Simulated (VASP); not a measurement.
# LiTi: structure and properties in VASP, part 2 of 3

Wanted: the relaxed cell of LiTi and its properties. The cell is invented: other elements were put on sites of a known structure type. It may not be a known or stable phase.

VASP 6.6.1; SCAN; plane waves and PAW (Li_sv, Ti_sv); invented cell.

So far. Step 2 (Rough relaxation of the start cell): It ends with forces that vanish by symmetry and a pressure of -0.06 GPa.

The database entry behind the starting cell differs from later determinations by our own check (about 0.2 % short), so it need not match the best structure at ambient conditions.

### 3. Full relaxation (SCAN)

Properties are meant for the cell that this level of theory prefers, so cell and atoms are relaxed first (ISIF = 3) until forces and stress are small; EDIFFG sets the threshold.

INCAR

```
SYSTEM = LiTi
PREC = Accurate
ENCUT = 650
EDIFF = 1E-06
NELM = 100
ISMEAR = 1
SIGMA = 0.2
LREAL = .FALSE.
ALGO = Normal
METAGGA = SCAN
LASPH = .TRUE.
NBANDS = 21
LORBIT = 11
LWAVE = .FALSE.
LCHARG = .FALSE.
KPAR = 2
IBRION = 2
NSW = 60
ISIF = 3
EDIFFG = -0.01
```

POSCAR

```
LiTi
1.0
    4.4339709354      0.0000000020      0.0000000000
   -2.2169854594      3.8399314674      0.0000000000
    0.0000000000      0.0000000000      3.4771260891
Li Ti
2 2
Direct
    0.0000000000      0.0000000000      0.0000000000
    0.0000000000      0.0000000000      0.5000000000
    0.3333333300      0.6666666700      0.2500000000
    0.6666666700      0.3333333300      0.7500000000
```

KPOINTS

```
Automatic mesh
0
Gamma
7 7 8
0 0 0
```

PAW data sets: Li_sv and Ti_sv (PBE family, release 64).

The run is started by

```console
mpirun -np 2 vasp_std
```

The program printed:

```text
[banner, memory and clock lines left out]
running    2 mpi-ranks, on    1 nodes
 distrk:  each k-point on    1 cores,    2 groups
 distr:  one band on    1 cores,    1 groups

 POSCAR found type information on POSCAR LiTi
 POSCAR found :  2 types and       4 ions
 [... a notice as in an earlier step ...]

 LDA part: xc-table for (None), standard interpolation
 POSCAR, INCAR and KPOINTS ok, starting setup
 FFT: planning ... GRIDC
 FFT: planning ... GRID_SOFT
 FFT: planning ... GRID
 WAVECAR not read
 entering main loop
       N       E                     dE             d eps       ncg     rms          rms(c)
DAV:   1     0.323868161982E+03    0.32387E+03   -0.17344E+04  1680   0.196E+03
DAV:   2     0.116027614238E+01   -0.32271E+03   -0.31588E+03  1705   0.525E+02
DAV:   3    -0.419511178379E+02   -0.43111E+02   -0.41847E+02  3280   0.141E+02
DAV:   4    -0.462413573657E+02   -0.42902E+01   -0.42411E+01  2491   0.470E+01
DAV:   5    -0.465486918794E+02   -0.30733E+00   -0.30710E+00  2674   0.106E+01    0.147E+01
DAV:   6    -0.339712995996E+02    0.12577E+02   -0.49362E+01  2287   0.579E+01    0.393E+00
DAV:   7    -0.336748880622E+02    0.29641E+00   -0.29772E+00  2206   0.125E+01    0.201E+00
DAV:   8    -0.337469131565E+02   -0.72025E-01   -0.56665E-01  2453   0.570E+00    0.713E-01
DAV:   9    -0.337373895375E+02    0.95236E-02   -0.50993E-02  2538   0.160E+00    0.398E-01
DAV:  10    -0.337425281802E+02   -0.51386E-02   -0.57804E-03  2146   0.724E-01    0.199E-01
DAV:  11    -0.337407257218E+02    0.18025E-02   -0.54516E-03  2704   0.531E-01    0.354E-02
DAV:  12    -0.337409767014E+02   -0.25098E-03   -0.28820E-04  2566   0.134E-01    0.131E-02
DAV:  13    -0.337411326657E+02   -0.15596E-03   -0.26449E-05  2434   0.427E-02    0.636E-03
DAV:  14    -0.337412533376E+02   -0.12067E-03   -0.91793E-06  1820   0.245E-02    0.190E-03
DAV:  15    -0.337412514802E+02    0.18574E-05   -0.96518E-07  1296   0.988E-03    0.673E-04
DAV:  16    -0.337412541362E+02   -0.26560E-05   -0.29253E-07  1195   0.566E-03    0.524E-04
DAV:  17    -0.337412514184E+02    0.27178E-05   -0.12925E-07  1080   0.366E-03    0.260E-04
DAV:  18    -0.337412526249E+02   -0.12065E-05   -0.71841E-08  1080   0.240E-03    0.106E-04
DAV:  19    -0.337412539474E+02   -0.13225E-05   -0.44055E-08  1070   0.181E-03    0.781E-05
DAV:  20    -0.337412537575E+02    0.18991E-06   -0.26549E-08  1055   0.126E-03
   1 F= -.33741254E+02 E0= -.33744122E+02  d E =-.337413E+02
 curvature:   0.00 expect dE= 0.000E+00 dE for cont linesearch  0.000E+00
 trial: gam= 0.00000 g(F)=  0.207E-41 g(S)=  0.538E-01 ort = 0.000E+00 (trialstep = 0.100E+01)
 search vector abs. value=  0.538E-01
 bond charge predicted
       N       E                     dE             d eps       ncg     rms          rms(c)
DAV:   1    -0.341959103099E+02   -0.45466E+00   -0.11659E+01  1970   0.441E+01    0.496E+00
DAV:   2    -0.338143041834E+02    0.38161E+00   -0.40501E+00  1948   0.182E+01    0.184E+00
DAV:   3    -0.337714436891E+02    0.42860E-01   -0.32170E-01  2184   0.433E+00    0.922E-01
DAV:   4    -0.337689651655E+02    0.24785E-02   -0.10082E-01  2663   0.180E+00    0.327E-01
DAV:   5    -0.337680069257E+02    0.95824E-03   -0.14178E-02  2151   0.969E-01    0.253E-01
DAV:   6    -0.337678113587E+02    0.19557E-03   -0.97224E-03  2206   0.776E-01    0.136E-01
DAV:   7    -0.337677584773E+02    0.52881E-04   -0.14368E-03  2446   0.317E-01    0.232E-02
DAV:   8    -0.337676217339E+02    0.13674E-03   -0.17364E-04  2695   0.957E-02    0.165E-02
DAV:   9    -0.337674334038E+02    0.18833E-03   -0.15409E-05  1979   0.396E-02    0.228E-03
DAV:  10    -0.337674021599E+02    0.31244E-04   -0.16025E-06  1599   0.953E-03    0.132E-03
DAV:  11    -0.337673862485E+02    0.15911E-04   -0.34093E-07  1000   0.592E-03    0.457E-04
DAV:  12    -0.337673864405E+02   -0.19198E-06   -0.12282E-07   935   0.277E-03
   2 F= -.33767386E+02 E0= -.33769944E+02  d E =-.261327E-01
[...]
3 F= -.33765256E+02 E0= -.33767722E+02  d E =-.240022E-01
[...]
4 F= -.33766953E+02 E0= -.33769469E+02  d E =-.256989E-01
[...]
5 F= -.33769636E+02 E0= -.33772144E+02  d E =-.268322E-02
[...]
6 F= -.33769711E+02 E0= -.33772219E+02  d E =-.275860E-02
 curvature:  -0.37 expect dE=-0.241E-04 dE for cont linesearch -0.886E-05
 ZBRENT: increasing intervall
 opt :   1.2426  next Energy=   -33.769715 (dE=-0.276E-02)
 bond charge predicted
       N       E                     dE             d eps       ncg     rms          rms(c)
DAV:   1    -0.337700145073E+02   -0.30352E-03   -0.11227E-02  1770   0.137E+00    0.134E-01
DAV:   2    -0.337699189192E+02    0.95588E-04   -0.19432E-03  1988   0.433E-01    0.532E-02
DAV:   3    -0.337697630098E+02    0.15591E-03   -0.17855E-04  2361   0.973E-02    0.239E-02
DAV:   4    -0.337697260855E+02    0.36924E-04   -0.61989E-05  2721   0.492E-02    0.106E-02
DAV:   5    -0.337697513660E+02   -0.25280E-04   -0.31493E-06  1660   0.162E-02    0.748E-03
DAV:   6    -0.337698079899E+02   -0.56624E-04   -0.23981E-06  1372   0.163E-02    0.964E-04
DAV:   7    -0.337698127205E+02   -0.47306E-05   -0.41076E-07   895   0.727E-03    0.336E-04
DAV:   8    -0.337698179522E+02   -0.52317E-05   -0.14721E-07   890   0.392E-03    0.276E-04
DAV:   9    -0.337698214803E+02   -0.35281E-05   -0.65836E-08   880   0.268E-03    0.159E-04
DAV:  10    -0.337698214828E+02   -0.24361E-08   -0.27575E-08   860   0.167E-03
   7 F= -.33769821E+02 E0= -.33772329E+02  d E =-.286884E-02
 curvature:  -0.15 expect dE=-0.706E-05 dE for cont linesearch -0.262E-05
 trial: gam= 0.00000 g(F)=  0.454E-42 g(S)=  0.479E-04 ort =-0.242E-03 (trialstep = 0.107E+01)
 search vector abs. value=  0.479E-04
 reached required accuracy - stopping structural energy minimisation
```

Elapsed: 27 min, on 2 MPI ranks of AMD EPYC 7R43, shared host; peak memory 0.46 GiB; 54 min of CPU time.

From OUTCAR (step 3):

```text
  LATTYP: Found a hexagonal cell.
 ALAT       =     4.4339709354
 C/A-ratio  =     0.7842013716

 Found     40 irreducible k-points:

   k-points           NKPTS =     40   k-points in BZ     NKDIM =     40   number of bands    NBANDS=     21

   dimension x,y,z NGX =    40 NGY =   40 NGZ =   30
   dimension x,y,z NGXF=    80 NGYF=   80 NGZF=   60

   ENCUT  =  650.0 eV  47.77 Ry    6.91 a.u.   9.22  9.22  7.23*2*pi/ulx,y,z

   NELECT =      30.0000    total number of electrons

 E-fermi :   5.3148

 k-point     1 :       0.0000    0.0000    0.0000
  band No.  band energies     occupation
    ...
     10     -29.2044      2.00000
     11       0.0287      2.00000
     12       4.0036      2.00000
     13       4.0037      2.00000
     14       4.1978      2.00000
     15       5.9764     -0.00003
     16       5.9764     -0.00003
     17       6.3307     -0.00000
     18       6.3308     -0.00000
     19       6.8911     -0.00000
    ...

 k-point     2 :       0.1429    0.0000    0.0000
  band No.  band energies     occupation
    ...
     10     -29.2095      2.00000
     11       0.1954      2.00000
     12       3.9567      2.00000
     13       4.1393      2.00000
     14       4.2354      2.00000
     15       5.8825     -0.00045
     16       6.0018     -0.00001
     17       6.2533     -0.00000
     18       6.3170     -0.00000
     19       6.8307     -0.00000
    ...

  Total       -0.0384910     -0.0384910      0.0317857     -0.0000000     -0.0000000      0.0000000
  in kB       -1.0103284     -1.0103284      0.8343232     -0.0000000     -0.0000000      0.0000000
  external PRESSURE =      -0.3954446 kB  Pullay stress =       0.0000000 kB

  energy-cutoff  :      650.00
  volume of cell :       61.04
      direct lattice vectors                 reciprocal lattice vectors
     4.526926430  0.000000002 -0.000000000     0.220900431  0.127536923 -0.000000000
    -2.263463207  3.920433287 -0.000000000    -0.000000000  0.255073847  0.000000000
     0.000000000 -0.000000000  3.439300185     0.000000000  0.000000000  0.290756824

 POSITION                                       TOTAL-FORCE (eV/Angst)
 -----------------------------------------------------------------------------------
     -2.26346      3.92043     -0.00000        -0.000000     -0.000000     -0.000000
     -2.26346      3.92043      1.71965        -0.000000     -0.000000     -0.000000
     -0.00000      2.61362      0.85983        -0.000000     -0.000000     -0.000000
      2.26346      1.30681      2.57948         0.000000      0.000000      0.000000
 -----------------------------------------------------------------------------------
    total drift:                                0.000000     -0.000000     -0.000000

  FREE ENERGIE OF THE ION-ELECTRON SYSTEM (eV)
  ---------------------------------------------------
  free  energy   TOTEN  =       -33.7698214828 eV

  energy  without entropy=      -33.7773440845  energy(sigma->0) =      -33.77232902

 total charge
# of ion       s       p       d       tot
------------------------------------------
    1        2.062   0.064   0.000   2.127
    2        2.062   0.064   0.000   2.127
    3        2.210   6.101   1.706  10.017
    4        2.210   6.101   1.706  10.017
--------------------------------------------------
tot          8.545  12.331   3.411  24.287

[... 3 parts as in an earlier step ...]

[... 7 further parts left out ...]
```

CONTCAR:

```
LiTi
   1.00000000000000
     4.5269264303915868    0.0000000022846296   -0.0000000000000000
    -2.2634632065116040    3.9204332872601397   -0.0000000000000000
     0.0000000000000000   -0.0000000000000000    3.4393001853232597
  Li              Ti
     2     2
Direct
     0.0000000000000000    1.0000000000000000    0.0000000000000000
     0.0000000000000000    1.0000000000000000    0.5000000000000000
     0.3333333300000021    0.6666666699999979    0.2500000000000000
     0.6666666699999979    0.3333333300000021    0.7500000000000000
```

The steps of the relaxation:

```
step  energy less that of the first step (eV)  largest force (eV/Å)  pressure (GPa)  volume (Å³)
   1                                   0.0000                0.0000            2.47        59.20
   2                                  -0.0261                0.0000           -0.14        61.17
   3                                  -0.0240                0.0000           -0.93        61.76
   4                                  -0.0257                0.0000           -0.52        61.43
   5                                  -0.0284                0.0000           -0.14        61.11
   6                                  -0.0285                0.0000           -0.11        61.08
   7                                  -0.0286                0.0000           -0.04        61.04
```

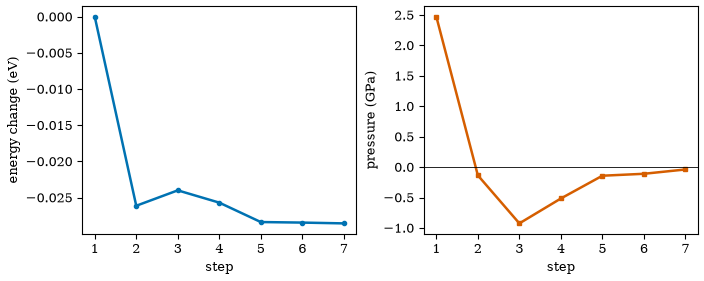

Energy and pressure along the relaxation.

```
conventional cell, symmetrised  before  after  change
                         a (Å)   4.434  4.527  +2.1 %
                         b (Å)   4.434  4.527  +2.1 %
                         c (Å)   3.477  3.439  -1.1 %
              volume (Å³/atom)   14.80  15.26  +3.1 %
```

Final coordinates:

```
Li Ti
1.0
     4.52693    0.00000    0.00000
    -2.26346    3.92043    0.00000
     0.00000    0.00000    3.43930
Li Ti
2 2
Direct
  0.00000 0.00000 0.00000
  0.00000 0.00000 0.50000
  0.33333 0.66667 0.25000
  0.66667 0.33333 0.75000
```

Numbers from this step:

```yaml
irreducible_k_points: 40
free_energy_toten: -33.77 eV
energy_at_zero_smearing: -33.77 eV
fermi_energy: 5.315 eV
pressure: -0.03954 GPa
scf_cycles_over_all_ionic_steps: 86
```

It ends with forces that vanish by symmetry and a pressure of -0.04 GPa.

### 4. Second relaxation

A relaxation keeps the plane waves of the cell it began with, so it is repeated from the new cell, on a basis made for it.

INCAR is that of step 3.

POSCAR

```
LiTi
1.0
    4.5269264304      0.0000000023      0.0000000000
   -2.2634632065      3.9204332873      0.0000000000
    0.0000000000      0.0000000000      3.4393001853
Li Ti
2 2
Direct
    0.0000000000      0.0000000000      0.0000000000
    0.0000000000      0.0000000000      0.5000000000
    0.3333333300      0.6666666700      0.2500000000
    0.6666666700      0.3333333300      0.7500000000
```

KPOINTS is that of step 3.

The run is started by

```console
mpirun -np 2 vasp_std
```

The program printed:

```text
[... set-up lines as in an earlier step ...]
 entering main loop
       N       E                     dE             d eps       ncg     rms          rms(c)
DAV:   1     0.321613816824E+03    0.32161E+03   -0.17035E+04  1680   0.193E+03
DAV:   2     0.710029422663E+00   -0.32090E+03   -0.31435E+03  1710   0.523E+02
DAV:   3    -0.420630755555E+02   -0.42773E+02   -0.41580E+02  3225   0.140E+02
DAV:   4    -0.463769263197E+02   -0.43139E+01   -0.42638E+01  2578   0.473E+01
DAV:   5    -0.466675601555E+02   -0.29063E+00   -0.29017E+00  2654   0.102E+01    0.145E+01
DAV:   6    -0.339654815124E+02    0.12702E+02   -0.50637E+01  2300   0.578E+01    0.392E+00
DAV:   7    -0.337070472413E+02    0.25843E+00   -0.30363E+00  2083   0.124E+01    0.202E+00
DAV:   8    -0.337745764653E+02   -0.67529E-01   -0.53550E-01  2512   0.553E+00    0.580E-01
DAV:   9    -0.337679935218E+02    0.65829E-02   -0.32580E-02  2428   0.138E+00    0.349E-01
DAV:  10    -0.337709134172E+02   -0.29199E-02   -0.48345E-03  2455   0.671E-01    0.192E-01
DAV:  11    -0.337713058552E+02   -0.39244E-03   -0.31565E-03  2298   0.476E-01    0.576E-02
DAV:  12    -0.337717791950E+02   -0.47334E-03   -0.27927E-04  2393   0.146E-01    0.282E-02
DAV:  13    -0.337721180851E+02   -0.33889E-03   -0.56342E-05  2870   0.675E-02    0.252E-02
DAV:  14    -0.337724796833E+02   -0.36160E-03   -0.11043E-04  2681   0.748E-02    0.346E-03
DAV:  15    -0.337724675341E+02    0.12149E-04   -0.11439E-05  2068   0.205E-02    0.144E-03
DAV:  16    -0.337724668339E+02    0.70018E-06   -0.50592E-07  1198   0.711E-03
   1 F= -.33772467E+02 E0= -.33774974E+02  d E =-.337725E+02
 curvature:   0.00 expect dE= 0.000E+00 dE for cont linesearch  0.000E+00
 trial: gam= 0.00000 g(F)=  0.603E-42 g(S)=  0.649E-04 ort = 0.000E+00 (trialstep = 0.100E+01)
 search vector abs. value=  0.649E-04
 bond charge predicted
       N       E                     dE             d eps       ncg     rms          rms(c)
DAV:   1    -0.337728242346E+02   -0.35670E-03   -0.11514E-02  1933   0.142E+00    0.134E-01
DAV:   2    -0.337727200536E+02    0.10418E-03   -0.26439E-03  2053   0.498E-01    0.606E-02
DAV:   3    -0.337725810022E+02    0.13905E-03   -0.20992E-04  2314   0.107E-01    0.261E-02
DAV:   4    -0.337725490610E+02    0.31941E-04   -0.62090E-05  2657   0.492E-02    0.102E-02
DAV:   5    -0.337725964932E+02   -0.47432E-04   -0.35043E-06  1693   0.193E-02    0.562E-03
DAV:   6    -0.337726360680E+02   -0.39575E-04   -0.27908E-06  1552   0.155E-02    0.214E-03
DAV:   7    -0.337726307960E+02    0.52720E-05   -0.72414E-07   975   0.902E-03    0.886E-04
DAV:   8    -0.337726349315E+02   -0.41355E-05   -0.39550E-07   965   0.512E-03    0.140E-03
DAV:   9    -0.337726376549E+02   -0.27235E-05   -0.12270E-07   925   0.400E-03    0.594E-04
DAV:  10    -0.337726387713E+02   -0.11164E-05   -0.37182E-08   930   0.195E-03    0.321E-04
DAV:  11    -0.337726406734E+02   -0.19022E-05   -0.17770E-08   915   0.133E-03    0.149E-04
DAV:  12    -0.337726418224E+02   -0.11489E-05   -0.10128E-08   910   0.936E-04    0.363E-05
DAV:  13    -0.337726421604E+02   -0.33800E-06   -0.49772E-09   915   0.637E-04
   2 F= -.33772642E+02 E0= -.33775158E+02  d E =-.175326E-03
 trial-energy change:   -0.000175  1 .order   -0.000033   -0.000065   -0.000001
 step:   1.0015(harm=  1.0220)  dis= 0.00000  next Energy=   -33.772642 (dE=-0.175E-03)
 reached required accuracy - stopping structural energy minimisation
```

Run time: 7.7 min. Hardware: 2 MPI ranks; peak memory 0.46 GiB.

Parts of OUTCAR (step 4):

```text
  LATTYP: Found a hexagonal cell.
 ALAT       =     4.5269264304
 C/A-ratio  =     0.7597428936

 Found     40 irreducible k-points:

   ENCUT  =  650.0 eV  47.77 Ry    6.91 a.u.   9.41  9.41  7.15*2*pi/ulx,y,z

   NELECT =      30.0000    total number of electrons

 E-fermi :   5.3213

 k-point     1 :       0.0000    0.0000    0.0000
  band No.  band energies     occupation
    ...
     10     -29.1957      2.00000
     11       0.0351      2.00000
     12       4.0105      2.00000
     13       4.0106      2.00000
     14       4.2017      2.00000
     15       5.9851     -0.00003
     16       5.9851     -0.00003
     17       6.3362     -0.00000
     18       6.3363     -0.00000
     19       6.9026     -0.00000
    ...

 k-point     2 :       0.1429    0.0000    0.0000
  band No.  band energies     occupation
    ...
     10     -29.2009      2.00000
     11       0.2018      2.00000
     12       3.9638      2.00000
     13       4.1466      2.00000
     14       4.2400      2.00000
     15       5.8910     -0.00042
     16       6.0107     -0.00001
     17       6.2584     -0.00000
     18       6.3222     -0.00000
     19       6.8420     -0.00000
    ...

  Total       -0.0005303     -0.0005303      0.0026897     -0.0000000     -0.0000000      0.0000000
  in kB       -0.0139332     -0.0139332      0.0706637     -0.0000000     -0.0000000      0.0000000
  external PRESSURE =       0.0142658 kB  Pullay stress =       0.0000000 kB

  energy-cutoff  :      650.00
  volume of cell :       60.98
      direct lattice vectors                 reciprocal lattice vectors
     4.524245633  0.000000002  0.000000000     0.221031323  0.127612494  0.000000000
    -2.262122808  3.918111649  0.000000000    -0.000000000  0.255224988  0.000000000
     0.000000000  0.000000000  3.440281661     0.000000000  0.000000000  0.290673875

 POSITION                                       TOTAL-FORCE (eV/Angst)
 -----------------------------------------------------------------------------------
     -2.26212      3.91811      0.00000         0.000000      0.000000     -0.000000
     -2.26212      3.91811      1.72014         0.000000      0.000000     -0.000000
     -0.00000      2.61207      0.86007         0.000000     -0.000000     -0.000000
      2.26212      1.30604      2.58021        -0.000000      0.000000      0.000000
 -----------------------------------------------------------------------------------
    total drift:                                0.000000     -0.000000     -0.000000

  FREE ENERGIE OF THE ION-ELECTRON SYSTEM (eV)
  ---------------------------------------------------
  free  energy   TOTEN  =       -33.7726421604 eV

  energy  without entropy=      -33.7801910844  energy(sigma->0) =      -33.77515847

 total charge
# of ion       s       p       d       tot
------------------------------------------
    1        2.063   0.064   0.000   2.127
    2        2.063   0.064   0.000   2.127
    3        2.210   6.101   1.706  10.018
    4        2.210   6.101   1.706  10.018
--------------------------------------------------
tot          8.546  12.331   3.412  24.289

[... 6 parts as in an earlier step ...]

[... 6 further parts left out ...]
```

CONTCAR:

```
LiTi
   1.00000000000000
     4.5242456332022103    0.0000000022913269    0.0000000000000000
    -2.2621228079125895    3.9181116488310370    0.0000000000000000
     0.0000000000000000    0.0000000000000000    3.4402816606354629
  Li              Ti
     2     2
Direct
     0.0000000000000000    1.0000000000000000    0.0000000000000000
     0.0000000000000000    1.0000000000000000    0.5000000000000000
     0.3333333300000021    0.6666666699999979    0.2500000000000000
     0.6666666699999979    0.3333333300000021    0.7500000000000000
```

Little changed from the start: no atom moved by 0.005 Å and no cell edge by 0.1 %.

This step gave:

```yaml
energy_at_zero_smearing: -33.78 eV
fermi_energy: 5.321 eV
pressure: 0.001427 GPa
scf_cycles_over_all_ionic_steps: 29
```

It ends with forces that vanish by symmetry and a pressure of 0.00 GPa. The volume moved by only 0.09 %, so the volume is settled.

(Continued in part 3 of 3.)

[Lines on the potential files, build, host, timing and source positions are cut from VASP's logs without a mark.]

[Logs are printed without paths, hosts, clocks, repeated set-up lines and the standing remarks that a program may print on its own settings, such as how far it seeks lower states.]

[Hosts, paths, dates, database ids (printed as entryN), source tags and the programs' standing remarks are cut or masked in the printed files.]

[A measured line is paired with the nearest computed mode of its activity, which favours agreement.]

[In band tables of VASP the shares of atoms and orbitals are scaled to a sum of 1 inside the atoms' spheres.]
